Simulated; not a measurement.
## Formation energy and levels of the hydrogen interstitial H_i (bond centre, by F) in LiF (Fm-3m)

Aim: at which Fermi levels does H_i (bond centre, by F) in LiF (Fm-3m) change its charge? The model is a cell of 54 host atoms with 1 H put in.

Calculated with an electronic-structure code; place-levels on HSE06 runs: charge-transition levels and formation energies with image-charge correction and potential alignment at the atomic sites; PAW set soft_1.

## Step 1: The starting structure

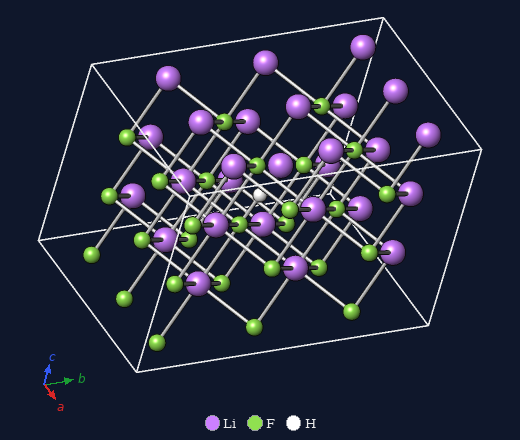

Start, viewed slightly off an axis; lithium purple, fluorine green, hydrogen white.

The cell holds 55 atoms: 27 Li, 27 F and 1 H. Cell: a = 8.499 Å, b = 8.499 Å, c = 8.499 Å, α = 60.0°, β = 60.0°, γ = 60.0°. It derives from LiF (space group Fm-3m). Nearest the centre at fractional (0.417, 0.583, 0.583): H55 at 0.00 Å, F28 at 1.00 Å, Li35 at 1.00 Å, Li29 at 2.24 Å, Li33 at 2.24 Å, Li47 at 2.24 Å, Li51 at 2.24 Å, F16 at 2.24 Å.

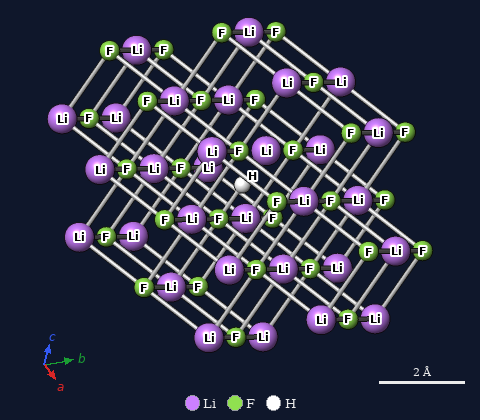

The atoms within 5 Å of the centre.

As a file:

```xyz
55
Lattice="0.0000 6.0099 6.0099 6.0099 0.0000 6.0099 6.0099 6.0099 0.0000" Properties=species:S:1:pos:R:3 pbc="T T T"
Li    0.0000    0.0000    0.0000
F     2.0033    2.0033    2.0033
Li    2.0033    2.0033    0.0000
F     4.0066    4.0066    2.0033
Li    4.0066    4.0066    0.0000
F     6.0099    6.0099    2.0033
Li    2.0033    0.0000    2.0033
F     4.0066    2.0033    4.0066
Li    4.0066    2.0033    2.0033
F     6.0099    4.0066    4.0066
Li    6.0099    4.0066    2.0033
F     8.0132    6.0099    4.0066
Li    4.0066    0.0000    4.0066
F     6.0099    2.0033    6.0099
Li    6.0099    2.0033    4.0066
F     8.0132    4.0066    6.0099
Li    8.0132    4.0066    4.0066
F    10.0165    6.0099    6.0099
Li    0.0000    2.0033    2.0033
F     2.0033    4.0066    4.0066
Li    2.0033    4.0066    2.0033
F     4.0066    6.0099    4.0066
Li    4.0066    6.0099    2.0033
F     6.0099    8.0132    4.0066
Li    2.0033    2.0033    4.0066
F     4.0066    4.0066    6.0099
Li    4.0066    4.0066    4.0066
F     6.0099    6.0099    6.0099
Li    6.0099    6.0099    4.0066
F     8.0132    8.0132    6.0099
Li    4.0066    2.0033    6.0099
F     6.0099    4.0066    8.0132
Li    6.0099    4.0066    6.0099
F     8.0132    6.0099    8.0132
Li    8.0132    6.0099    6.0099
F    10.0165    8.0132    8.0132
Li    0.0000    4.0066    4.0066
F     2.0033    6.0099    6.0099
Li    2.0033    6.0099    4.0066
F     4.0066    8.0132    6.0099
Li    4.0066    8.0132    4.0066
F     6.0099   10.0165    6.0099
Li    2.0033    4.0066    6.0099
F     4.0066    6.0099    8.0132
Li    4.0066    6.0099    6.0099
F     6.0099    8.0132    8.0132
Li    6.0099    8.0132    6.0099
F     8.0132   10.0165    8.0132
Li    4.0066    4.0066    8.0132
F     6.0099    6.0099   10.0165
Li    6.0099    6.0099    8.0132
F     8.0132    8.0132   10.0165
Li    8.0132    8.0132    8.0132
F    10.0165   10.0165   10.0165
H     7.0115    6.0099    6.0099
```

Known beforehand: the electronic dielectric constant, 2.09, and the static one, 9.46, from a response run on this crystal (DFPT, PBEsol) at that run's own cell.

The cell's shortest repeat is 8.5 Å.

## Step 2: The runs of each charge state

Levels follow from differences of total energies between charge states, each relaxed by itself.

Random displacements of about 0.05 Å break the site symmetry at the start, so that the relaxation can reach a distorted minimum if there is one. Forces are taken at one point at (¼, ¼, ¼). The cell holds 1 electron more than the neutral one, with a uniform background that keeps it neutral on the whole.

One of the inputs; charge, spin and start change from state to state.

Contents of qm1.relax/input.yaml:

```yaml
crystal:
  lattice:
    - [0.0, 2.00329385, 2.00329385]
    - [2.00329385, 0.0, 2.00329385]
    - [2.00329385, 2.00329385, 0.0]
  atoms:
    - { symbol: Li, position: [0.0, 0.0, 0.0] }
    - { symbol: F, position: [0.5, 0.5, 0.5] }
  supercell: [3, 3, 3]
  defects:
    - { interstitial: { symbol: H, position: [0.416667, 0.583333, 0.583333] } }
total_charge: -1
basis:
  ecutwfc: 420
  xc_grid: 2
hamiltonian:
  xc: pbesol
  pseudopotentials: { kind: paw, paw: { folder: soft_1 }, xc_functional: pbe }
kpoints:
  mp_grid: { grid: [1, 1, 1], shift: [0.25, 0.25, 0.25] }
scf:
  occupations: { method: fixed }
  max_iter: 100
output:
  forces: true
  charged_corrections:
    epsilon: 2.09
    static_epsilon: 9.46
    defect_position: [0.416667, 0.583333, 0.583333]
relax:
  f_tol: 0.02
  max_steps: 60
  random_displacement: { amplitude: 0.05, seed: 4065 }
checkpoint:
  write: "../qm1.relax.run"
  compress: false
  write_wavefunctions: true
  write_every: 100000
```

On the command line:

```sh
$ dft run input.yaml --threads 4 --pin off --max-ram 14131MiB --backend cpu --events-out ev --progress --plain --runs-dir out
```

Exact exchange opens the gap and lessens the self-interaction that spreads bound carriers; this run is a single point that starts from the saved hybrid relaxation.

The run of this state that the levels use, under HSE06:

Contents of qm1.hybq/input.yaml:

```yaml
crystal:
  checkpoint: "../qm1.hrelax.run"
  host: checkpoint
total_charge: -1
basis:
  ecutwfc: 420
  xc_grid: 2
hamiltonian:
  xc: hse06
  pseudopotentials: { kind: paw, paw: { folder: soft_1 } }
kpoints:
  mp_grid: { grid: [1, 1, 1], shift: [0.25, 0.25, 0.25] }
scf:
  occupations: { method: fixed }
  max_iter: 100
output:
  forces: true
  charged_corrections:
    epsilon: 2.09
    static_epsilon: 9.46
    defect_position: [0.416667, 0.583333, 0.583333]
  eigenvalues: true
checkpoint:
  read: "../qm1.hrelax.run"
  write: "../qm1.hybq.run"
  compress: false
  write_wavefunctions: false
  write_every: 100000
```

Relaxations under PBEsol at one point at (¼, ¼, ¼); times on 4 threads of Arm Neoverse V2, shared host:

```
charge  moment (μB)  occupations    outcome  steps  largest displacement against the far atoms (Å)  time
    −1            0        fixed  converged     13                                            1.41  37 s
     0            1        fixed  converged     13                                            1.42  75 s
    +1            0        fixed  converged     11                                            0.99  30 s
```

Relaxations under HSE06 at the zone centre alone; times on 4 threads of Arm Neoverse V2, shared host:

```csv
charge,moment (μB),occupations,outcome,steps,largest displacement against the far atoms (Å),time
−1,0,fixed,converged,2,1.41,40 s
0,1,fixed,converged,2,1.42,82 s
+1,0,fixed,converged,4,0.99,70 s
```

Single points under HSE06 at one point at (¼, ¼, ¼); times on 4 threads of Arm Neoverse V2, shared host:

| charge | moment (μB) | occupations | outcome | time |
| --- | --- | --- | --- | --- |
| −1 | 0 | fixed | converged | 56 s |
| 0 | 1 | fixed | converged | 2.3 min |
| +1 | 0 | fixed | converged | 56 s |

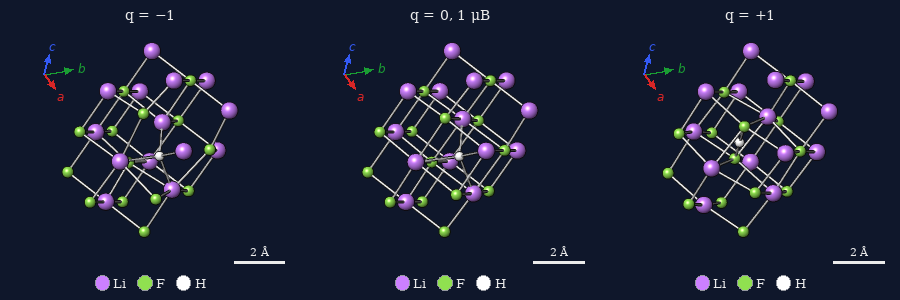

The structures near the centre after relaxation with HSE06, by charge.

Distances (Å) from H55 to the nearest atoms after relaxation with HSE06:

| charge | moment (μB) | 1. | 2. | 3. | 4. | 5. | 6. |
| --- | --- | --- | --- | --- | --- | --- | --- |
| −1 | 0 | Li 1.67 | Li 1.67 | Li 1.67 | Li 1.67 | F 2.12 | F 2.12 |
| 0 | 1 | Li 1.84 | Li 1.84 | Li 1.84 | Li 1.84 | F 1.90 | F 1.90 |
| +1 | 0 | F 1.13 | F 1.13 | Li 1.80 | Li 1.80 | F 2.46 | F 2.46 |

## Step 3: Placing the levels, HSE06, the zone centre alone

Exact exchange opens the gap and lessens the self-interaction that spreads bound carriers; this run is a single point that starts from the saved hybrid relaxation.

qm1.hyb/input.yaml, as its differences from qm1.hybq/input.yaml of step 2:

```diff
@@ -11,3 +11,3 @@
 kpoints:
-  mp_grid: { grid: [1, 1, 1], shift: [0.25, 0.25, 0.25] }
+  mp_grid: { grid: [1, 1, 1] }
 scf:
@@ -22,5 +22,7 @@
   eigenvalues: true
+  eigenstates: { localisation: true }
+  populations: true
 checkpoint:
   read: "../qm1.hrelax.run"
-  write: "../qm1.hybq.run"
+  write: "../qm1.hyb.run"
   compress: false
```

It took 19 s on 4 threads of Arm Neoverse V2, shared host; peak memory 0.96 GiB.

Contents of levels.hyb.yaml:

```yaml
host:
  run: host.hyb.run
states: [qm1.hyb.run, q0_M1.hyb.run, qp1.hyb.run]
geometry_from:
  qm1.hyb.run: qm1.hrelax.run
  q0_M1.hyb.run: q0_M1.hrelax.run
  qp1.hyb.run: qp1.hrelax.run
chemical_potentials:
  H:
    energy: -15.897342
    dataset: "<sha256 of the dataset>"
```

On the command line:

```sh
$ dft place-levels levels.hyb.yaml -- --threads 4 --pin off --max-ram 14131MiB
```

Numbers of over 12 decimals in the logs are rounded to 6 here.

Log:

```text
(+1/0) 7.539 eV above the valence edge, 4.019 eV under the conduction edge; not on the lower envelope
(0/-1) 6.825 eV above the valence edge, 4.734 eV under the conduction edge; not on the lower envelope
(+1/-1) 7.182 eV above the valence edge, 4.377 eV under the conduction edge: charges between them are lowest nowhere
formation energy of charge +1: -3.636 eV with the Fermi level at the valence edge
formation energy of charge 0: +3.904 eV with the Fermi level at the valence edge
formation energy of charge -1: +10.729 eV with the Fermi level at the valence edge
  edges by hse06, gap 11.559 eV; the host is sampled to repeats of 8.50 Å
[... the lines on each state left out ...]
```

Elapsed: 0.15 s, on 4 threads.

Under HSE06 the gap is 11.56 eV, (+1/0) 7.54, (0/−1) 6.82 eV; the steps are inverted, so the lowest state changes at (+1/−1) 7.18 eV.

## Step 4: Placing the levels, HSE06, one point at (¼, ¼, ¼)

A charged cell interacts with its images and the background, and its potential has another zero than the host's. place-levels removes the first by a point-charge model, screened by the static dielectric constant since the ions have relaxed around the charge, and the second by comparing potentials at atoms far from the defect.

The host is a run of the defect-free crystal in the same cutoffs, grids and k-points, so that basis and sampling errors cancel in part in the differences. The host is run in a cell of 2 atoms on a matching mesh. Its band edges are searched through the zone by a band path, so the gap is smaller than, or equal to, that on the mesh. Chemical potentials are energies per atom of H (H2 molecule), run with the same functional and cutoff.

Contents of levels.hybq.yaml:

```yaml
host:
  run: host.hybq.run
states: [qm1.hybq.run, q0_M1.hybq.run, qp1.hybq.run]
geometry_from:
  qm1.hybq.run: qm1.hrelax.run
  q0_M1.hybq.run: q0_M1.hrelax.run
  qp1.hybq.run: qp1.hrelax.run
chemical_potentials:
  H:
    energy: -15.897342
    dataset: "<sha256 of the dataset>"
```

On the command line:

```sh
$ dft place-levels levels.hybq.yaml -- --threads 4 --pin off --max-ram 14131MiB
```

Log:

```text
[... repeated set-up lines and file paths are left out, and long positions are rounded to six places ...]
[...]
formation energy of charge +1: -3.632 eV with the Fermi level at the valence edge
formation energy of charge 0: +3.913 eV with the Fermi level at the valence edge
formation energy of charge -1: +10.771 eV with the Fermi level at the valence edge
  edges by hse06, gap 11.551 eV; the host is sampled to repeats of 8.50 Å
  the defect's cells are sampled to repeats of 8.50 Å, like sampling
  charge +1: -27453.9229 eV with its correction of +0.346 eV, at epsilon 9.46, aligned at sites: +0.0561 eV, mean over 10 atomic sites at or beyond 4.25 Å from the defect at [0.4167, 0.5833, 0.5833], with +0.000000 for the charge's moments and without [...]
  charge 0: +0.000 eV for its dipole among its images, +0.000 omitted
  charge -1: -27440.7583 eV with its correction of +0.294 eV, at epsilon 9.46, aligned at sites: -0.0041 eV, mean over 10 atomic sites at or beyond 4.25 Å from the defect at [0.4167, 0.5833, 0.5833], with +0.000000 for the charge's moments and without [...]
  of the host: (host) hybrid's levels can ripple along a path where its exchange mesh is coarse, and an extremum then takes the crest, of which none of its warnings tells: converge the edges in the exchange mesh (kpoints.mp_grid)
  of states[2] (qp1.hybq.run): how wide its charge is, is not read beside other atoms or cores, and a band state would take no correction. [...]
  of states[1] (q0_M1.hybq.run): its alignment with the host at atomic sites is doubtful: the cell is too small to show whether the defect's potential has decayed: take a larger one; stability_check_not_made; [...]
  of states[0] (qm1.hybq.run): how wide its charge is, is not read beside other atoms or cores, and a band state would take no correction. [...]
```

It took 0.14 s on 4 threads.

Under HSE06 the gap is 11.55 eV, (+1/0) 7.54, (0/−1) 6.86 eV; the steps are inverted, so the lowest state changes at (+1/−1) 7.20 eV; the stage before (HSE06, at other k-points) gave a gap of 11.56 eV and levels within 0.03 eV of these.

Levels between the charges placed, in eV above the valence top:

```
       gap (eV)  (+1/0)  (0/−1)
HSE06     11.55    7.54    6.86
```

Corrections by state:

```
charge  moment (μB)  image terms and alignment (eV)  band filling (eV)  ε used  over the lowest of its charge, as the program ranks them, band filling apart (eV)
    +1          0.0                           0.346                  -    9.46                                                                              0.000
     0          1.0                           0.000                  -       -                                                                              0.000
    −1          0.0                           0.294                  -    9.46                                                                              0.000
```

From the program's caveats on the states, each cut to its opening words:

- charge +1, −1: how wide its charge is, is not read beside other atoms or cores, and a band state would take no correction
- charge +1, 0 (1 μB), −1: its alignment with the host at atomic sites is doubtful: the cell is too small to show whether the defect's potential has decayed: take a larger one
- charge +1: the far atoms show a dipole or second moment of the defect's charge, for which the correction takes or leaves out 0.195 eV: further moments aren't read, and [...]
- charge 0 (1 μB): flagged: stability check not made

Chemical potentials of the elements' reference phases, run alike. Formation energy by charge state (elemental references; gap 11.55 eV):

```
charge  at valence top (eV)  at conduction bottom (eV)  correction included (eV)
    +1                -3.63                       7.92                      0.35
     0                 3.91                       3.91                      0.00
    −1                10.77                      -0.78                      0.29
```

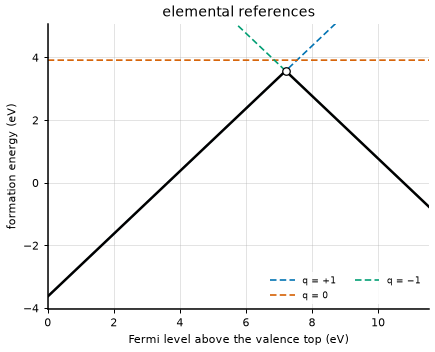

Formation energy against Fermi level; the thick line follows the lowest charge state and circles mark the transition levels.

## Step 5: Side by side

Levels between neighbouring charges, in eV above each run's own valence top:

|  | gap (eV) | (+1/0) | (0/−1) | CPU time a state at this stage (restarts are quicker than cold starts) |
| --- | --- | --- | --- | --- |
| HSE06, zone centre alone | 11.56 | 7.54 | 6.82 | 1.7 min |
| HSE06, (¼, ¼, ¼) | 11.55 | 7.54 | 6.86 | 5.1 min |

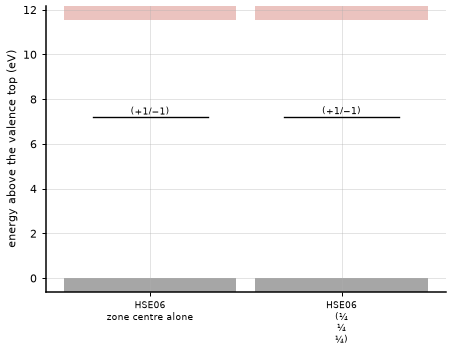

Levels between stable charges at each rung, each against its own band edges (shaded).

## Step 6: Summary of results

- gap of the host: 11.55 eV (HSE06)
- level (plus 1/0): 7.54 eV above the valence top, not a change between lowest states
- level (0/minus 1): 6.86 eV above the valence top, not a change between lowest states
- level (plus 1/minus 1): 7.20 eV above the valence top
- lowest of the charges placed, just above the valence top (0.02 eV): +1
- lowest of the charges placed, just below the conduction bottom (0.02 eV): −1
- lowest formation energy at mid-gap of the charges run, elemental references: 2.14 eV

What this shows: Of the charges placed (−1, 0 and +1), the lowest changes at 7.20 eV (+1/−1) above the valence top, in a gap of 11.55 eV. (+1/−1) passes over charge 0, which lies 0.34 eV above the two there; a lower structure or spin state of it, if missed, would change that. Charges above +1 and below −1 were not placed, so these runs say nothing of levels that involve them. States placed: +1 at 0 μB; 0 at 1 μB; −1 at 0 μB. Other spin states or structures, where not listed, weren't placed. At charge −1, 0 and +1 the atom put in ends up to 1.4 Å from its starting place, so the name tells the start alone and the levels can join different sites. H is taken at its element; compounds, which aren't counted here, bound the chemical potentials and would shift these formation energies. The program doubts the alignment of potentials for at least one state, a sign that the cell is small. Keep in mind: one k-point off the zone centre stands for the whole zone; the images are only 8.5 Å apart; where a gas molecule sets a chemical potential or the host's formation energy, its binding is uncorrected.

[Logs are printed without paths, hosts, clocks, repeated set-up lines and the standing remarks that a program may print on its own settings, such as how far it seeks lower states.]

[Hosts, paths, dates, database ids (printed as entryN), source tags and the programs' standing remarks are cut or masked in the printed files.]

[Where a table of states has a column of steps, it counts the stored structures, which are thinned; the runs took as many ionic steps or more.]

[A defect's name tells the site on which it was built; relaxed atoms can leave that site.]

[For some hosts the program warned that the k-mesh of the response run may be too coarse for force constants and the static dielectric constant; such warnings are not shown here.]
